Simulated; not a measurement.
## Run report: Ru$_{3}$HN, geometry relaxation (part 1 of 2)

- system: Ru$_{3}$HN (slab, 5 atoms in the cell)
- method: DFT PBEsol, scalar-relativistic, plane waves, PAW, no spin polarisation

The structure derives from an entry of the Crystallography Open Database. The input holds or restrains some coordinates. Forces given for the steps count only the free coordinates. It belongs to a series of runs on one base structure; here: NH put at a top Ru site. Figures and captions count atoms from 1; the log counts them from 0 in places.

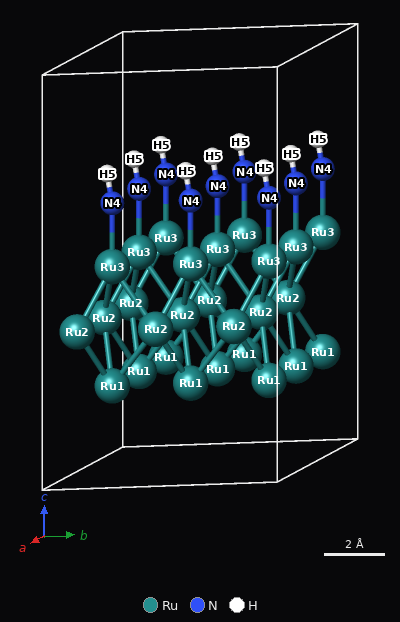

**Figure 1.** The structure as given in the input (ball-and-stick view of the 3 × 3 repeat of the cell, with the vacuum cut short, seen slightly off an axis; atoms are numbered from 1 in the order of the input). An atom can appear more than once, as a periodic image.

### Key numbers

```json
{"quantity": "outcome", "value": "converged under the restraints of the input"}
{"quantity": "electrons treated", "value": "54"}
{"quantity": "free energy", "value": "−17840.7759 eV"}
{"quantity": "work function, top face", "value": "5.06 eV"}
{"quantity": "work function, bottom face", "value": "5.02 eV"}
{"quantity": "Fermi energy", "value": "3.361 eV"}
{"quantity": "gap on the k-point mesh", "value": "none (metallic)"}
{"quantity": "final volume", "value": "151.92 Å³"}
{"quantity": "work function (upper face)", "value": "5.06 eV"}
{"quantity": "largest force (length of the vector) at the end, held atoms and coordinates included", "value": "0.006 eV/Å"}
{"quantity": "hardware", "value": "2 threads of Arm Neoverse V1, 24 GiB of memory available, shared host"}
{"quantity": "wall time", "value": "6.6 min (CPU time 13 min)"}
{"quantity": "peak memory", "value": "0.56 GiB"}
```

### Remarks

Warnings of the run: the exchange-correlation potential is rough where the density is thin.

### The input
```yaml
crystal:
  lattice:
    - [2.6895239996, 0.0, 0.0]
    - [-1.3447619998, 2.3291961078, 0.0]
    - [0.0, 0.0, 24.2519209491]
  atoms:
    - { symbol: Ru, position: [0.3333333333, 0.6666666667, 0.3504877002] }
    - { symbol: Ru, position: [0.6666666667, 0.3333333333, 0.4350684652] }
    - { symbol: Ru, position: [0.3333333333, 0.6666666667, 0.5196467039] }
    - { symbol: "N", position: [0.3333333333, 0.6666666667, 0.6095364906] }
    - { symbol: H, position: [0.276059738, 0.5826259171, 0.6507703377] }
basis:
  ecutwfc: 420
kpoints:
  mp_grid: { grid: [12, 12, 1] }
hamiltonian:
  xc: pbesol
scf:
  occupations: { method: gaussian, width: 0.1 }
output:
  forces: true
  eigenvalues: true
  write_density: true
  write_potential: true
  elf: true
  volumetric_format: npy
relax:
  adjacent_minimum: "off"
  f_tol: 0.03
  max_steps: 70
  constraints: [{ sites: [0] }]
efield:
  axis: 3
  dipole_correction: true
  ramp_width: 0.04
```

Run as:
```bash
dft run input.yaml --threads 2 --pin off --max-ram 5120MiB --backend cpu --events-out ev --progress --plain --runs-dir out
```

### The program's output
```
Engine: dft, aarch64-unknown-linux-gnu
Pseudopotentials: kind: paw
Pseudopotential: Ru, paw, valence charge 16, recommended cutoff 420 eV (normal), Ru.paw
Pseudopotential: N, paw, valence charge 5, recommended cutoff 420 eV (normal), N.paw
Pseudopotential: H, paw, valence charge 1, recommended cutoff 420 eV (normal), H.paw
Functional definition: PBEsol
  exchange = pbesol_x
  correlation = pbesol_c
Crystal: 5 atoms, lattice volume = 151.924 Å³
Basis set: ecut = 420 eV, 3015 PW (Γ), exchange–correlation on 36×36×360 points (8 copies of the dense FFT grid, shifted against one another)
Bands: 33, of which v1, the nominal top of the filled ones, is band 27 counted from 1 (26 counted from 0)
Symmetry: 1 space group operations
Space group: P1 (ITA 1), of the structure as read, at distance tolerance 5.3e-5 Å
k-points: 74 of 144 (time reversal used)
Non-local potential: Ru, projectors of the file, l = 0: 3, l = 1: 2, l = 2: 2, l = 3: 1
Non-local potential: N, projectors of the file, l = 0: 2, l = 1: 2, l = 2: 1
Non-local potential: H, projectors of the file, l = 0: 2, l = 1: 1
PAW form: soft (Blöchl's): semilocal exchange-correlation on the pseudo side does not see the compensation charge
PAW frozen core: Ru, regenerated for the run's functional, and the local potential with it (the file was generated under x = pbe(κ = 0.804, μ = 0.2195149727645171), c = pbe(β = 0.06672455060314922))
PAW frozen core: N, regenerated for the run's functional, and the local potential with it (the file was generated under x = pbe(κ = 0.804, μ = 0.2195149727645171), c = pbe(β = 0.06672455060314922))
PAW one-centre angular grid: Ru, 590 points (default); XC on 64 Gauss nodes
PAW one-centre angular grid: N, 110 points (default); XC on 64 Gauss nodes
PAW one-centre angular grid: H, 110 points (default); XC on 64 Gauss nodes
Initial density: superposition of atomic densities (neutral atoms: chi_scale 0, normalization atom), corrected by the library's trained network
Initial wavefunctions: pseudopotential atomic-orbital guess
Functional: x = pbesol(κ = 0.804, μ = 0.12345679012345678), c = pbesol(β = 0.046)
SCF iter   1: F=—  HF=-17839.665198 eV  |F-HF|=—  |Δ(HF+E_count)|=         —  Δρ=3.37e-2  dr2=1.82e1  ethr=1.77e-3  p=0.092 e·Å  D=1.09e-1 V/Å  ΔV_dip=-2.65 eV  dr2_dipole=6.03e0  V_vac-E_F(+/−)=2.26/4.92 eV  ⟨swp⟩=7.2  Hψ=10854  notcnv=0
efield: sawtooth ramp at fractional position 0.9806 (placed from the atoms, in the widest stretch of the axis that holds none; the zero of the levels goes with the place), width 0.0400; the density the first Hamiltonian is built on has a dipole p = 0.092 e·Å; the dipole correction subtracts the counter field D = 1.09e-1 V/Å, which shifts the + side's vacuum level by -2.65 eV against the − side's; the planar-averaged density in the ramp window peaks in size at 1.5e-5 e/Å³
preconditioner: auto → LDOS  [metal: Δε(μ)=0.019 eV  Ē_g=5.729 eV  σ=0.100 eV  W_gap=0.10  n_scr=16 (ndim 8)  ℏωp=16.5 eV  f_vac=0.594  D(μ)=5.43/eV (n_scr^D=18)  β→1.0]
SCF iter   2: F=—  HF=-17839.381386 eV  |F-HF|=—  |Δ(HF+E_count)|=   2.84e-1  Δρ=1.19e-2  dr2=1.43e0  ethr=1.77e-3  p=0.085 e·Å  D=1.01e-1 V/Å  ΔV_dip=-2.45 eV  dr2_dipole=3.52e-1  V_vac-E_F(+/−)=2.70/5.16 eV  ⟨swp⟩=3.0  Hψ=4403  notcnv=0  defer=86
SCF iter   3: F=—  HF=-17839.390816 eV  |F-HF|=—  |Δ(HF+E_count)|=   9.43e-3  Δρ=8.82e-3  dr2=2.54e-1  ethr=1.77e-3  p=0.081 e·Å  D=9.64e-2 V/Å  ΔV_dip=-2.34 eV  dr2_dipole=5.71e-2  V_vac-E_F(+/−)=2.90/5.24 eV  ⟨swp⟩=2.8  Hψ=3624  notcnv=0  defer=86
SCF iter   4: F=—  HF=-17839.366403 eV  |F-HF|=—  |Δ(HF+E_count)|=   2.44e-2  Δρ=1.47e-3  dr2=1.76e-2  ethr=4.70e-4  p=0.083 e·Å  D=9.94e-2 V/Å  ΔV_dip=-2.41 eV  dr2_dipole=4.25e-3  V_vac-E_F(+/−)=2.92/5.33 eV  ⟨swp⟩=2.1  Hψ=3962  notcnv=0  defer=75
SCF iter   5: F=—  HF=-17839.366698 eV  |F-HF|=—  |Δ(HF+E_count)|=   2.95e-4  Δρ=5.89e-4  dr2=1.35e-3  ethr=3.27e-5  p=0.083 e·Å  D=9.90e-2 V/Å  ΔV_dip=-2.40 eV  dr2_dipole=5.36e-5  V_vac-E_F(+/−)=2.94/5.35 eV  ⟨swp⟩=2.6  Hψ=4071  notcnv=0  defer=75
SCF iter   6: F=—  HF=-17839.367120 eV  |F-HF|=—  |Δ(HF+E_count)|=   4.21e-4  Δρ=1.79e-4  dr2=1.25e-4  ethr=2.51e-6  p=0.083 e·Å  D=9.85e-2 V/Å  ΔV_dip=-2.39 eV  dr2_dipole=4.24e-5  V_vac-E_F(+/−)=2.95/5.34 eV  ⟨swp⟩=2.1  Hψ=3345  notcnv=0  defer=75
SCF iter   7: F=—  HF=-17839.367248 eV  |F-HF|=—  |Δ(HF+E_count)|=   1.29e-4  Δρ=3.61e-5  dr2=2.47e-6  ethr=2.32e-7  p=0.083 e·Å  D=9.85e-2 V/Å  ΔV_dip=-2.39 eV  dr2_dipole=1.95e-7  V_vac-E_F(+/−)=2.96/5.34 eV  ⟨swp⟩=2.1  Hψ=3413  notcnv=0  defer=75
SCF iter   8: F=-17839.367252 eV  HF=-17839.367251 eV  |F-HF|=2.50e-7  |Δ(HF+E_count)|=   2.85e-6  Δρ=1.03e-5  dr2=1.88e-7  ethr=4.58e-9  p=0.083 e·Å  D=9.84e-2 V/Å  ΔV_dip=-2.39 eV  dr2_dipole=3.23e-9  V_vac-E_F(+/−)=2.96/5.34 eV  ⟨swp⟩=18.6  Hψ=23219  notcnv=0
SCF 1 converged in 8 iterations: F = -17839.367252 eV  dr2 = 1.88e-7
  greatest PAW one-centre occupation: 0.999 electrons in one spin orbital (limit 2), on the Ru atom at site 0 (counted from 0), in its partial waves of l = 0
relax step   1: F+E_penalty+E_count = -17839.36725158 eV  Δ(F+E_penalty+E_count) = +0.000e0 eV  max|allowed force component| = 2.697e0 eV/Å  Δτ_max = 0.0000 Å  (8 SCF iters, dr2 threshold 2.25e-5 eV, accepted)
Initial density: handed on by an earlier stage of this run
Initial wavefunctions: those handed on with the density
iter 1 solved again at ethr=1.59e-3 eV; its pass at ethr=3.10e-3 eV (dr2=8.60e-1 eV) is discarded
SCF iter   1: F=—  HF=-17840.051894 eV  |F-HF|=—  |Δ(HF+E_count)|=         —  Δρ=1.97e-2  dr2=8.84e-1  ethr=1.59e-3  p=0.083 e·Å  D=9.84e-2 V/Å  ΔV_dip=-2.39 eV  dr2_dipole=1.31e-1  V_vac-E_F(+/−)=3.02/5.40 eV  ⟨swp⟩=1.1  Hψ=9923  notcnv=0  defer=62
efield: sawtooth ramp at fractional position 0.9806 (handed on by an earlier solve), width 0.0400; the density the first Hamiltonian is built on has a dipole p = 0.083 e·Å; the dipole correction subtracts the counter field D = 9.84e-2 V/Å, which shifts the + side's vacuum level by -2.39 eV against the − side's; the planar-averaged density in the ramp window peaks in size at 3.8e-6 e/Å³
preconditioner: auto → LDOS  [metal: Δε(μ)=0.005 eV  Ē_g=5.796 eV  σ=0.100 eV  W_gap=0.03  n_scr=16 (ndim 8)  ℏωp=16.5 eV  f_vac=0.599  D(μ)=5.75/eV (n_scr^D=20)  β→1.0]
SCF iter   2: F=—  HF=-17839.995548 eV  |F-HF|=—  |Δ(HF+E_count)|=   5.63e-2  Δρ=7.75e-3  dr2=1.58e-1  ethr=1.59e-3  p=0.098 e·Å  D=1.17e-1 V/Å  ΔV_dip=-2.84 eV  dr2_dipole=1.17e-2  V_vac-E_F(+/−)=2.46/5.30 eV  ⟨swp⟩=2.8  Hψ=4079  notcnv=0  defer=62
SCF iter   3: F=—  HF=-17839.986659 eV  |F-HF|=—  |Δ(HF+E_count)|=   8.89e-3  Δρ=4.87e-3  dr2=1.01e-1  ethr=2.93e-4  p=0.085 e·Å  D=1.01e-1 V/Å  ΔV_dip=-2.46 eV  dr2_dipole=7.73e-3  V_vac-E_F(+/−)=2.84/5.29 eV  ⟨swp⟩=2.7  Hψ=5231  notcnv=0  defer=69
SCF iter   4: F=—  HF=-17839.971211 eV  |F-HF|=—  |Δ(HF+E_count)|=   1.54e-2  Δρ=2.14e-3  dr2=2.55e-2  ethr=1.87e-4  p=0.082 e·Å  D=9.75e-2 V/Å  ΔV_dip=-2.37 eV  dr2_dipole=4.78e-3  V_vac-E_F(+/−)=2.90/5.27 eV  ⟨swp⟩=2.1  Hψ=3673  notcnv=0  defer=69
SCF iter   5: F=—  HF=-17839.969268 eV  |F-HF|=—  |Δ(HF+E_count)|=   1.94e-3  Δρ=8.14e-4  dr2=4.01e-3  ethr=4.72e-5  p=0.081 e·Å  D=9.69e-2 V/Å  ΔV_dip=-2.35 eV  dr2_dipole=7.56e-4  V_vac-E_F(+/−)=2.90/5.25 eV  ⟨swp⟩=2.2  Hψ=2814  notcnv=0  defer=69
SCF iter   6: F=—  HF=-17839.968909 eV  |F-HF|=—  |Δ(HF+E_count)|=   3.59e-4  Δρ=2.39e-4  dr2=4.21e-4  ethr=7.43e-6  p=0.081 e·Å  D=9.60e-2 V/Å  ΔV_dip=-2.33 eV  dr2_dipole=4.07e-5  V_vac-E_F(+/−)=2.91/5.24 eV  ⟨swp⟩=2.0  Hψ=3371  notcnv=0  defer=69
SCF iter   7: F=-17839.968885 eV  HF=-17839.968938 eV  |F-HF|=5.30e-5  |Δ(HF+E_count)|=   2.92e-5  Δρ=9.76e-5  dr2=5.97e-5  ethr=1.85e-7  p=0.081 e·Å  D=9.65e-2 V/Å  ΔV_dip=-2.34 eV  dr2_dipole=6.31e-6  V_vac-E_F(+/−)=2.89/5.24 eV  ⟨swp⟩=18.4  Hψ=27266  notcnv=0
SCF 2 converged in 7 iterations: F = -17839.968885 eV  dr2 = 5.97e-5
relax step   2: F+E_penalty+E_count = -17839.96888544 eV  Δ(F+E_penalty+E_count) = -6.016e-1 eV  max|allowed force component| = 3.021e0 eV/Å  Δτ_max = 0.1915 Å  (7 SCF iters, dr2 threshold 1.00e-4 eV, accepted)
[... from here on the SCF iterations and repeated set-up lines of each step are left out, up to the last step ...]
SCF 3 converged in 7 iterations: F = -17840.309633 eV  dr2 = 7.50e-6
relax step   3: F+E_penalty+E_count = -17840.30963279 eV  Δ(F+E_penalty+E_count) = -3.407e-1 eV  max|allowed force component| = 2.493e0 eV/Å  Δτ_max = 0.1913 Å  (7 SCF iters, dr2 threshold 1.00e-4 eV, accepted)
SCF 4 converged in 7 iterations: F = -17839.714236 eV  dr2 = 1.89e-5
relax step   4: F+E_penalty+E_count = -17839.71423555 eV  Δ(F+E_penalty+E_count) = +5.954e-1 eV  max|allowed force component| = 9.999e0 eV/Å  Δτ_max = 0.1936 Å  (7 SCF iters, dr2 threshold 1.00e-4 eV, rejected (line search))
SCF 5 converged in 10 iterations: F = -17840.504181 eV  dr2 = 3.72e-8
relax step   5: F+E_penalty+E_count = -17840.50418056 eV  Δ(F+E_penalty+E_count) = -1.945e-1 eV  max|allowed force component| = 6.871e-1 eV/Å  Δτ_max = 0.0943 Å  (10 SCF iters, accepted)
SCF 6 converged in 6 iterations: F = -17840.559785 eV  dr2 = 7.02e-6
relax step   6: F+E_penalty+E_count = -17840.55978455 eV  Δ(F+E_penalty+E_count) = -5.560e-2 eV  max|allowed force component| = 6.849e-1 eV/Å  Δτ_max = 0.0972 Å  (6 SCF iters, dr2 threshold 3.58e-5 eV, accepted)
SCF 7 converged in 5 iterations: F = -17840.626549 eV  dr2 = 1.36e-5
relax step   7: F+E_penalty+E_count = -17840.62654887 eV  Δ(F+E_penalty+E_count) = -6.676e-2 eV  max|allowed force component| = 9.312e-1 eV/Å  Δτ_max = 0.1460 Å  (5 SCF iters, dr2 threshold 3.56e-5 eV, accepted)
SCF 8 converged in 5 iterations: F = -17840.708120 eV  dr2 = 4.12e-5
relax step   8: F+E_penalty+E_count = -17840.70811970 eV  Δ(F+E_penalty+E_count) = -8.157e-2 eV  max|allowed force component| = 8.026e-1 eV/Å  Δτ_max = 0.1949 Å  (5 SCF iters, dr2 threshold 1.00e-4 eV, accepted)
SCF 9 converged in 6 iterations: F = -17840.759681 eV  dr2 = 2.12e-5
relax step   9: F+E_penalty+E_count = -17840.75968131 eV  Δ(F+E_penalty+E_count) = -5.156e-2 eV  max|allowed force component| = 1.276e-1 eV/Å  Δτ_max = 0.2000 Å  (6 SCF iters, dr2 threshold 1.00e-4 eV, accepted)
SCF 10 converged in 8 iterations: F = -17840.741752 eV  dr2 = 7.14e-8
relax step  10: F+E_penalty+E_count = -17840.74175203 eV  Δ(F+E_penalty+E_count) = +1.793e-2 eV  max|allowed force component| = 5.534e-1 eV/Å  Δτ_max = 0.1945 Å  (8 SCF iters, dr2 threshold 1.02e-6 eV, rejected (line search))
SCF 11 converged in 10 iterations: F = -17840.771318 eV  dr2 = 8.87e-10
relax step  11: F+E_penalty+E_count = -17840.77131810 eV  Δ(F+E_penalty+E_count) = -1.164e-2 eV  max|allowed force component| = 4.636e-2 eV/Å  Δτ_max = 0.0948 Å  (10 SCF iters, accepted)
SCF 12 converged in 7 iterations: F = -17840.773680 eV  dr2 = 3.65e-8
relax step  12: F+E_penalty+E_count = -17840.77367974 eV  Δ(F+E_penalty+E_count) = -2.362e-3 eV  max|allowed force component| = 1.142e-1 eV/Å  Δτ_max = 0.0965 Å  (7 SCF iters, accepted)
SCF 13 converged in 6 iterations: F = -17840.771407 eV  dr2 = 2.09e-7
relax step  13: F+E_penalty+E_count = -17840.77140680 eV  Δ(F+E_penalty+E_count) = +2.273e-3 eV  max|allowed force component| = 1.571e-1 eV/Å  Δτ_max = 0.0807 Å  (6 SCF iters, dr2 threshold 1.72e-6 eV, rejected (line search))
SCF 14 converged in 7 iterations: F = -17840.775704 eV  dr2 = 6.90e-8
relax step  14: F+E_penalty+E_count = -17840.77570370 eV  Δ(F+E_penalty+E_count) = -2.024e-3 eV  max|allowed force component| = 3.158e-2 eV/Å  Δτ_max = 0.0404 Å  (7 SCF iters, accepted)
SCF iter   1: F=—  HF=-17840.776096 eV  |F-HF|=—  |Δ(HF+E_count)|=         —  Δρ=9.53e-4  dr2=7.58e-4  ethr=1.05e-5  p=-0.001 e·Å  D=-1.47e-3 V/Å  ΔV_dip=0.04 eV  dr2_dipole=6.39e-7  V_vac-E_F(+/−)=5.06/5.02 eV  ⟨swp⟩=2.1  Hψ=5094  notcnv=0  defer=76
efield: sawtooth ramp at fractional position 0.9806 (handed on by an earlier solve), width 0.0400; the density the first Hamiltonian is built on has a dipole p = -0.001 e·Å; the dipole correction subtracts the counter field D = -1.47e-3 V/Å, which shifts the + side's vacuum level by +0.04 eV against the − side's; the planar-averaged density in the ramp window peaks in size at 2.0e-6 e/Å³
preconditioner: auto → LDOS  [metal: Δε(μ)=0.008 eV  Ē_g=5.993 eV  σ=0.100 eV  W_gap=0.04  n_scr=16 (ndim 8)  ℏωp=16.5 eV  f_vac=0.609  D(μ)=4.87/eV (n_scr^D=18)  β→1.0]
SCF iter   2: F=—  HF=-17840.775935 eV  |F-HF|=—  |Δ(HF+E_count)|=   1.61e-4  Δρ=4.80e-4  dr2=2.22e-4  ethr=1.40e-6  p=-0.001 e·Å  D=-1.36e-3 V/Å  ΔV_dip=0.03 eV  dr2_dipole=3.92e-7  V_vac-E_F(+/−)=5.06/5.03 eV  ⟨swp⟩=2.5  Hψ=4979  notcnv=0  defer=76
SCF iter   3: F=—  HF=-17840.775861 eV  |F-HF|=—  |Δ(HF+E_count)|=   7.40e-5  Δρ=8.29e-5  dr2=1.17e-5  ethr=4.10e-7  p=-0.001 e·Å  D=-1.47e-3 V/Å  ΔV_dip=0.04 eV  dr2_dipole=6.49e-7  V_vac-E_F(+/−)=5.06/5.02 eV  ⟨swp⟩=2.4  Hψ=4211  notcnv=0  defer=76
SCF iter   4: F=—  HF=-17840.775866 eV  |F-HF|=—  |Δ(HF+E_count)|=   5.32e-6  Δρ=2.11e-5  dr2=1.75e-6  ethr=2.17e-8  p=-0.001 e·Å  D=-1.44e-3 V/Å  ΔV_dip=0.04 eV  dr2_dipole=5.89e-9  V_vac-E_F(+/−)=5.06/5.03 eV  ⟨swp⟩=3.1  Hψ=4609  notcnv=0  defer=76
SCF iter   5: F=—  HF=-17840.775866 eV  |F-HF|=—  |Δ(HF+E_count)|=   1.28e-7  Δρ=6.83e-6  dr2=2.15e-7  ethr=3.25e-9  p=-0.001 e·Å  D=-1.45e-3 V/Å  ΔV_dip=0.04 eV  dr2_dipole=2.32e-8  V_vac-E_F(+/−)=5.06/5.03 eV  ⟨swp⟩=2.0  Hψ=3351  notcnv=0  defer=76
SCF iter   6: F=-17840.775866 eV  HF=-17840.775866 eV  |F-HF|=1.62e-8  |Δ(HF+E_count)|=   1.63e-7  Δρ=3.05e-6  dr2=3.35e-8  ethr=1.85e-10  p=-0.001 e·Å  D=-1.45e-3 V/Å  ΔV_dip=0.04 eV  dr2_dipole=4.22e-9  V_vac-E_F(+/−)=5.06/5.03 eV  ⟨swp⟩=16.1  Hψ=20751  notcnv=0
SCF 15 converged in 6 iterations: F = -17840.775866 eV  dr2 = 3.35e-8
relax step  15: F+E_penalty+E_count = -17840.77586629 eV  Δ(F+E_penalty+E_count) = -1.626e-4 eV  max|allowed force component| = 5.493e-3 eV/Å  Δτ_max = 0.0099 Å  (6 SCF iters, accepted)
```

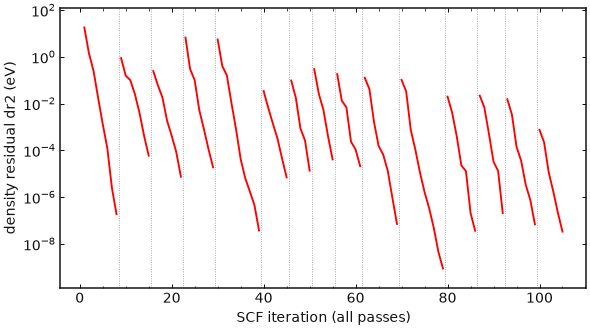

**Figure 2.** Convergence of the self-consistent field: density residual dr2 against the SCF iteration. The dotted lines part the SCF passes of the relaxation: geometry steps, rejected trials and re-solves on a re-selected basis. The 15 passes take 5 to 10 iterations each, 105 in all.

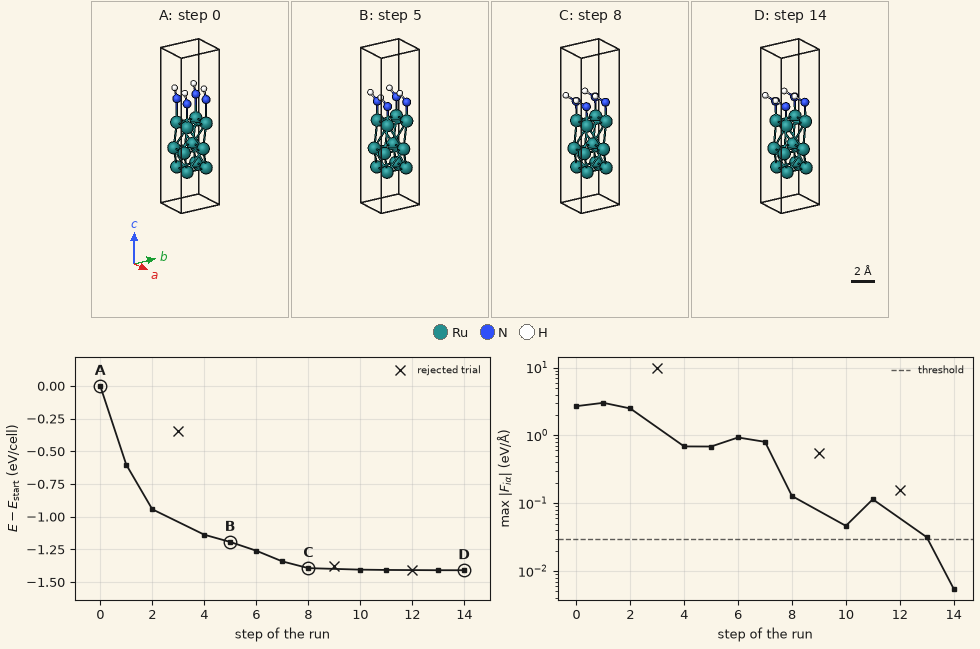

**Figure 3.** Frames of the restrained relaxation (ball-and-stick view of the 2 × 2 repeat of the cell, with the vacuum cut short, seen slightly off an axis) above the curves, on which the letters mark them (the first geometry is step 0 here and step 1 in the log).
